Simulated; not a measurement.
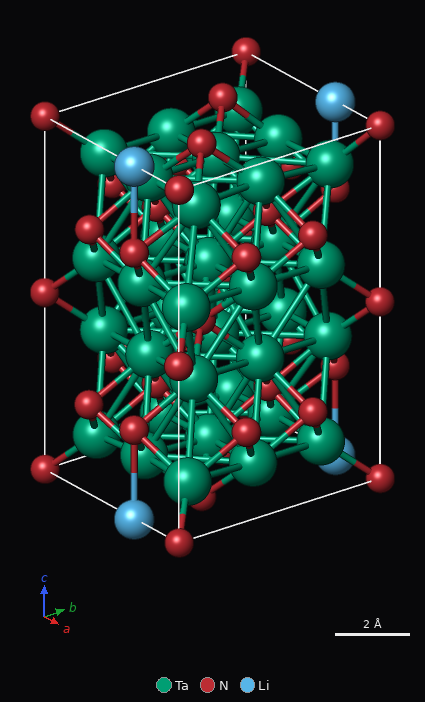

*The structure as given in the input (ball-and-stick view of the cell of the calculation, seen slightly off an axis). An atom can appear more than once, as a periodic image.*

## Run report: LiTa36N18, single-point calculation (part 1 of 2)

- system: LiTa36N18 (defect cell, 55 atoms in the cell)
- method: DFT PBE, scalar-relativistic, plane waves, PAW, spin-polarised

The structure derives from a Materials Project entry.

**Output**
```
Warning: checkpoint.read: spin seed differs: saved 93faf7adc942…, current 3837859d049a…; the loaded state replaces the seed-built initial guess (but the starting_ns of a DFT+U solve that opens without the state's occupation matrices), so the run may converge into the producing seed's basin, or, where the symmetry group that follows from this deck's starting moments and starting_ns does not hold the saved magnetisation, lose that magnetisation at its first build. Where atoms have moved since the state was saved, this difference can also decide whether moments are moved with them. A self-consistent run of this deck without the state starts from its starting moments and, under a DFT+U term, its starting_ns
scf.n_extra_bands = 20 over 281 filled bands (N_el = 561.0): the run solves 301 bands
Engine: dft, aarch64-unknown-linux-gnu
Pseudopotentials: kind: paw
Pseudopotential: Ta, paw, valence charge 13, recommended cutoff 420 eV (normal), Ta.paw
Pseudopotential: N, paw, valence charge 5, recommended cutoff 420 eV (normal), N.paw
Pseudopotential: Li, paw, valence charge 3, recommended cutoff 420 eV (normal), Li.paw
Functional definition: PBE
  parameter kappa = 0.804
  parameter beta = 0.06672455060314922
  exchange = pbe_x(kappa = kappa, mu = beta*pi^2/3)
  correlation = pbe_c(beta = beta)
Crystal: 55 atoms, lattice volume = 719.990 Å³
Basis set: ecut = 420 eV, 14121 PW (Γ), exchange–correlation on 128×128×144 points (8 copies of the dense FFT grid, shifted against one another)
Bands: 301, of which v1, the nominal top of the filled ones, is band 281 counted from 1 (280 counted from 0)
Symmetry: 1 space group operations
Space group: P1 (ITA 1), of the structure as read, at distance tolerance 9.0e-5 Å
k-points: 5 of 9 (time reversal used)
Non-local potential: Ta, projectors of the file, l = 0: 3, l = 1: 2, l = 2: 2, l = 3: 1
Non-local potential: N, projectors of the file, l = 0: 2, l = 1: 2, l = 2: 1
Non-local potential: Li, projectors of the file, l = 0: 3, l = 1: 2, l = 2: 1
PAW form: soft (Blöchl's): semilocal exchange-correlation on the pseudo side does not see the compensation charge
PAW one-centre angular grid: Ta, 590 points (default); XC on 64 Gauss nodes
PAW one-centre angular grid: N, 110 points (default); XC on 64 Gauss nodes
PAW one-centre angular grid: Li, 110 points (default); XC on 64 Gauss nodes
Initial density: read from a saved state, or passed on in memory by an earlier SCF of this step, an earlier step, the calling program or the single point that the run made first
Stability of the state it starts from, as read at its close in the collinear treatment: not read negative (Ritz values of 1 − χ₀K, real part plus size of imaginary part, from 1.1 to 1.2, by its mixing steps under no symmetry); its run was given moments
Initial wavefunctions: pseudopotential atomic-orbital guess
Functional: x = pbe(κ = 0.804, μ = 0.2195149727645171), c = pbe(β = 0.06672455060314922)
iter 1 solved again at ethr=7.06e-8 eV; its pass at ethr=3.10e-3 eV (dr2=3.96e-4 eV) is discarded
SCF iter   1: F=—  HF=-364722.912068 eV  |F-HF|=—  |Δ(HF+E_count)|=         —  Δρ=4.72e-7 (↑4.72e-7 ↓4.69e-7)  dr2=1.03e-8  dr2_m=5.36e-13  M=-0.000 μB ∫|m|=0.000 μB  β_m=0.30  ethr=7.06e-8  ⟨swp⟩=4.0  Hψ=20684  notcnv=0
eigensolver tolerance schedule: the retry pair's looser diagonalisation over-reported the residual by 38486.35 of it (diagonalisation noise at 7.12 of the residual, at the tolerance the schedule requests for it); recorded, not acted on — ethr = c·dr2/N_el stays at c = 1.0e-1
preconditioner: auto → Resta (q_TF=auto, 2.617 Å⁻¹)  ε∞=12.4  [insulator: Δε(μ)=0.119 eV  Ē_g=6.757 eV  σ=0.050 eV  W_gap=0.51  n_scr=212 (ndim 8)  ℏωp=22.8 eV  f_vac=0.000  D(μ)=17.30/eV (n_scr^D=108)  ε∞_Penn≈12.4]
spin=Collinear: Resta preconditioning applied to the charge; magnetization (m = ρ↑ − ρ↓) channel mixes plain (no charge-response kernel on spin).
SCF iter   2: F=—  HF=-364722.913408 eV  |F-HF|=—  |Δ(HF+E_count)|=   1.34e-3  Δρ=3.07e-7 (↑3.06e-7 ↓3.07e-7)  dr2=2.29e-9  dr2_m=2.22e-13  M=-0.000 μB ∫|m|=0.000 μB  β_m=0.32  ethr=1.84e-12  ⟨swp⟩=11.0  Hψ=11562  notcnv=0
SCF iter   3: F=-364722.913408 eV  HF=-364722.913408 eV  |F-HF|=5.82e-11  |Δ(HF+E_count)|=  8.15e-10  Δρ=1.70e-7 (↑1.70e-7 ↓1.69e-7)  dr2=6.92e-10  dr2_m=1.38e-13  M=-0.000 μB ∫|m|=0.000 μB  ethr=1.00e-12  ⟨swp⟩=1.0  Hψ=6083  notcnv=0
SCF 1 converged in 3 iterations: F = -364722.913408 eV  dr2 = 6.92e-10
  greatest PAW one-centre occupation: 1.001 electrons in one spin orbital (limit 2), on the Li atom at site 54 (counted from 0), in its partial waves of l = 0
NSCF: frozen V_eff on 5 k-points
SCF converged after 3 iterations
Stability not told: the check came to no verdict; the value that it reports is 5.3e-1 (residual 5.4e-4): no lower mode is shown, and none is ruled out
Magnetization: -0.0000 μB (280.5000 up, 280.5000 down)
Absolute magnetization: 0.0000 μB (∫|ρ↑−ρ↓|, with the PAW one-centre terms)
Spin contamination: 0.0000 ħ² per cell (⟨S²⟩ above its minimum at these occupations)
Per-site moments (μB) at R_I (Å): [(-8.809376428087683e-9, 0.8823118991490372), (1.034515137788985e-8, 0.8803266704868244), (-3.1615100998181365e-8, 0.88006940023723), (-1.8774803049097753e-9, 0.880688492794019), (-2.0018537333833257e-8, 0.8810572910405106), (1.741141046320912e-9, 0.8778625598850148), (-4.093965408981153e-8, 0.879875463768503), (9.545549978739894e-10, 0.8806771636586984), (-8.252955544782915e-9, 0.8803932292112875), (5.147553776004196e-9, 0.8780296597152328), (-6.357644520195389e-9, 0.8822466547990997), (1.747906377980977e-8, 0.8804498184768663), (-2.514651059820843e-8, 0.8825407663606102), (7.016648056234743e-9, 0.8802623341715887), (-3.0947691238411384e-8, 0.8798325751389301), (-2.6237182432833252e-9, 0.8815212170214809), (-3.7158700196198576e-9, 0.8808001332446693), (8.153336873795516e-9, 0.8776168794477712), (8.456883657599336e-9, 0.8796889135189414), (-6.075150782091005e-9, 0.8814318635473194), (2.002968977528245e-8, 0.8796189024927037), (3.283963710921498e-10, 0.8811745261195141), (4.7970129121905625e-9, 0.88051175351637), (-3.42709290394533e-8, 0.8799350169571665), (1.0725979320183415e-8, 0.8790110808438522), (4.83518171709973e-9, 0.8816092872195397), (1.2174829535585508e-9, 0.8793399375599966), (-1.9361873183586888e-8, 0.8813848573614088), (-9.39801700838565e-10, 0.8810191378045065), (-3.168562192845348e-8, 0.879709510883302), (1.3088230002844953e-10, 0.880226168629446), (-1.3964389860583804e-8, 0.880149178489907), (1.2784553517878058e-8, 0.8792930662622408), (-1.7310861814019217e-8, 0.8820248173291386), (4.3285807916515736e-9, 0.8797318917111607), (-1.427234473195703e-8, 0.8815440556926983), (-1.0227980674929492e-8, 0.8835667826427576), (-1.3728224065477974e-8, 0.8832342817855678), (-9.994284175791982e-9, 0.8835001577008852), (-1.1896754738171242e-8, 0.8836434100351259), (-1.048711520923363e-8, 0.8833997803604665), (-1.2135971669526763e-8, 0.8829699352694165), (-4.851863409135264e-9, 0.893762095056761), (-2.4391294971726366e-9, 0.8905525717667501), (2.2585916983231158e-9, 0.8905477416327516), (-4.4677185217051724e-9, 0.89366890722123), (8.418606214374645e-9, 0.8948888673840065), (1.1954852317236238e-8, 0.8980621381887945), (-1.1030687122977712e-8, 0.8778625598850148), (1.07333465377189e-8, 0.879709510883302), (-8.80564596780256e-9, 0.8780296597152328), (5.963153767106257e-9, 0.8798325751389301), (-1.0452120881804826e-8, 0.8776168794477712), (1.0404575379343679e-8, 0.8799350169571665), (-4.777349127194561e-8, 0.9358505086438784)]
Free energy (F): -364722.913408 eV
Harris-Foulkes:  -364722.913408 eV  (|F-HF|=5.82e-11)
Internal energy: -364722.891782 eV  (E = F + TS)
E sigma→0 (E₀):  -364722.902595 eV
Entropy (-TS):   -0.021625 eV (-0.393 meV/atom)
Fermi energy:    19.921000 eV
--- Per-component energies (eV) ---
  E_band       = -3002.222015
  E_kinetic    = 15641.820494
  E_local      = -21828.952736  (includes V_loc(G=0)·N_el)
  E_nonlocal   = 1306.276599
  E_hartree    = 7554.307537
  E_xc         = -8995.112945
  E_vxc        = -8786.790147  (∫ρ·V_xc dr)
  E_paw        = -304602.801278  (= ΣΔE_a)
  E_vpaw       = -4443.200979  (= ΣTr[D̂ρ^β])
  E_aug_tail   = 0.007661  (compensation charges beyond the density's cutoff)
  E_ewald      = -53798.437114
  E_smearing   = -0.021625  (= −TS)
  E_closure    = 0.000000  (closes the sum)
  Σ components = -364722.913408   (vs F -364722.913408, Δ=0.00e0)
--- Forces (eV/Å), atoms counted from 1 ---
  atom   1  Ta    -0.00564624    -0.00227153     0.01476116
  atom   2  Ta     0.00089970    -0.00290470     0.01605320
  atom   3  Ta     0.00515713     0.00600308     0.00905858
  atom   4  Ta    -0.01329137    -0.00836499    -0.00409989
  atom   5  Ta     0.02533445     0.01475701     0.00272605
  atom   6  Ta     0.01056116     0.01658578     0.02586818
  atom   7  Ta     0.02631370    -0.00394226     0.00320219
  atom   8  Ta     0.00599077    -0.01186207    -0.00686743
  atom   9  Ta    -0.02827948    -0.00557051    -0.00388225
  atom  10  Ta    -0.00885798     0.00300422     0.01306825
  atom  11  Ta    -0.00008315     0.00606740     0.01916331
  atom  12  Ta    -0.00237274    -0.00343629     0.01647706
  atom  13  Ta    -0.01979470    -0.01165369     0.00202724
  atom  14  Ta    -0.00331286     0.00112951     0.02122982
  atom  15  Ta     0.00113561     0.01034234     0.01104835
  atom  16  Ta    -0.01256426    -0.00778966    -0.00818321
  atom  17  Ta    -0.01234010     0.01980961    -0.00867558
  atom  18  Ta     0.00512869     0.01133260     0.00372401
  atom  19  Ta     0.00140106    -0.00321857    -0.01145263
  atom  20  Ta     0.01296119     0.01609959     0.00022335
  atom  21  Ta    -0.01509630    -0.02431128    -0.01260873
  atom  22  Ta     0.02076089    -0.00813311     0.00913002
  atom  23  Ta    -0.00730622     0.01369215    -0.00351059
  atom  24  Ta    -0.01411540     0.00504099     0.00070117
  atom  25  Ta     0.00242584     0.01121069    -0.01492828
  atom  26  Ta    -0.00105277     0.00037754    -0.00750464
  atom  27  Ta    -0.01264515    -0.00332924    -0.01495782
  atom  28  Ta    -0.01494044    -0.00590838     0.01724155
  atom  29  Ta    -0.00230561     0.00239643     0.00031197
  atom  30  Ta     0.01494490    -0.00965564    -0.01850770
  atom  31  Ta     0.00637669    -0.01551198     0.00338739
  atom  32  Ta     0.00729967    -0.00959982    -0.01136232
  atom  33  Ta    -0.00728565     0.00231733    -0.02344992
  atom  34  Ta     0.00967482    -0.00746122    -0.01374537
  atom  35  Ta     0.02084681     0.00820105    -0.02915817
  atom  36  Ta     0.00472056     0.01464488     0.00385271
  atom  37  N      0.00842518     0.00104402    -0.00166467
  atom  38  N     -0.01230145     0.00581983     0.00663929
  atom  39  N     -0.00205819    -0.00396151    -0.00322019
  atom  40  N     -0.00428062    -0.01090460     0.00317430
  atom  41  N     -0.00100927    -0.00561694    -0.00399989
  atom  42  N      0.00689127     0.00574620    -0.00146741
  atom  43  N     -0.00209926    -0.00316010     0.00312227
  atom  44  N     -0.00180871     0.00158396    -0.00472360
  atom  45  N      0.00240929    -0.00175191     0.00759172
  atom  46  N      0.00613931    -0.00440492    -0.00624125
  atom  47  N      0.00103090     0.00226689    -0.00004021
  atom  48  N     -0.00606982     0.00147595    -0.00813359
  atom  49  N      0.03660054     0.00225964     0.01558274
  atom  50  N      0.00624134     0.00004099    -0.00526918
  atom  51  N      0.00702332    -0.01584474    -0.01219065
  atom  52  N     -0.00644105    -0.01718328     0.00096169
  atom  53  N     -0.02794099     0.02745523     0.00299685
  atom  54  N     -0.01410668     0.00476244    -0.00012373
  atom  55  Li     0.00271156    -0.00771399     0.00664354
  max |Σ_I F_I| component: 9.30e-7 eV/Å
--- Band table (eV; the first three rows and the last of 10) ---
  k-point 0 ↑: bands = ["-48.4516", "-48.4319", "-48.4222", "-48.4170", "-48.4163", "-48.4146", "-48.4139", "-48.3972", "-48.3955", "-48.3936", ... 91 levels left out ..., "-14.8629", "-14.8616", "-14.8538", "-14.8180", "-14.8154", "-14.8154", "-14.8130", "-14.7953", "-14.7941", "-14.7802", "-14.7748", "-14.7740", "-14.7587", "-14.7585", "-14.7506", "-14.7246", "-14.7243", "-14.6760", "-14.6748", "-14.6703", "-14.6630", "-14.6629", "-14.6494", "-14.6493", "-14.6216", "-14.6196", "-14.6193", "-14.6045", "-14.6035",
      "-14.5912", "-14.5822", "-14.5816", "-14.5626", "-14.5517", "-14.5514", "-14.5267", "-14.5265", "-14.5107", "-14.5067", "-14.5063", "-14.4952", "-14.4888", "-14.4884", "-14.4809", "2.1171", "3.0704", "3.1709", "3.1727", "3.1876", "3.2076", "3.2087", "3.3055", "3.3061", "3.3327", "3.3334", "3.3439", "3.3699", "3.3853", "3.4173", "3.5994", "3.6355", "4.1377", "11.3605", "11.4397", "11.4401", "11.5417", "11.5423", "11.5519", "11.5680",
      "11.5785", "11.5790", "11.8974", "12.1576", "12.1581", "12.3803", "12.3807", "12.3818", "12.4388", "12.6617", "12.7467", "12.7469", "12.9458", "12.9464", "13.0359", "13.0861", "13.0875", "13.1244", "13.1252", "13.1315", "13.2907", "13.2915", "13.2945", "13.3010", "13.3195", "13.3197", "13.3893", "13.3898", "13.4045", "13.4141", "13.6136", "13.6141", "13.6592", "13.6597", "13.6841", "13.7802", "13.9348", "13.9615", "13.9627", "14.0100",
      "14.1118", "14.1127", "14.2877", "14.3753", "14.3760", "14.3995", "14.5355", "14.5359", "15.8996", "15.9076", "15.9086", "15.9617", "15.9618", "15.9862", "15.9875", "16.0624", "16.5085", "16.5091", "16.6991", "16.7218", "16.7222", "16.7877", "16.7926", "16.8994", "17.0249", "17.0254", "17.0509", "17.1356", "17.1716", "17.2065", "17.2072", "17.2124", "17.2134", "17.2345", "17.2720", "17.2736", "17.3003", "17.5380", "17.5393", "17.6866",
      "17.6872", "17.8819", "17.9493", "17.9498", "18.0622", "18.0627", "18.0888", "18.1621", "18.1761", "18.2293", "18.2303", "18.3060", "18.3063", "18.3888", "18.5253", "18.5264", "18.5590", "18.5847", "18.5867", "18.7134", "18.9098", "19.1763", "19.1916", "19.1920", "19.2280", "19.4581", "19.5050", "19.5067", "19.5776", "19.8650", "19.8664", "20.3754", "20.4029", "20.4036", "20.5364", "20.5390", "20.5957", "20.5970", "20.6606", "20.6626",
      "20.7444", "20.8203", "20.8716", "20.8735", "21.0343", "21.0350", "21.3880", "21.3935", "21.3949", "21.4115", "21.4144"]
```

Cost: the run behind this (55 atoms in its input, 3 SCF iterations) took 9.3 min (wall time) on 8 threads of Arm Neoverse V2, with a peak memory of 9.3 GiB. The command was `dft run input.yaml --threads 8 --pin off --max-ram 16384MiB --backend cpu --events-out ev --progress --plain --runs-dir out`. The host was shared, and the program was a development build.
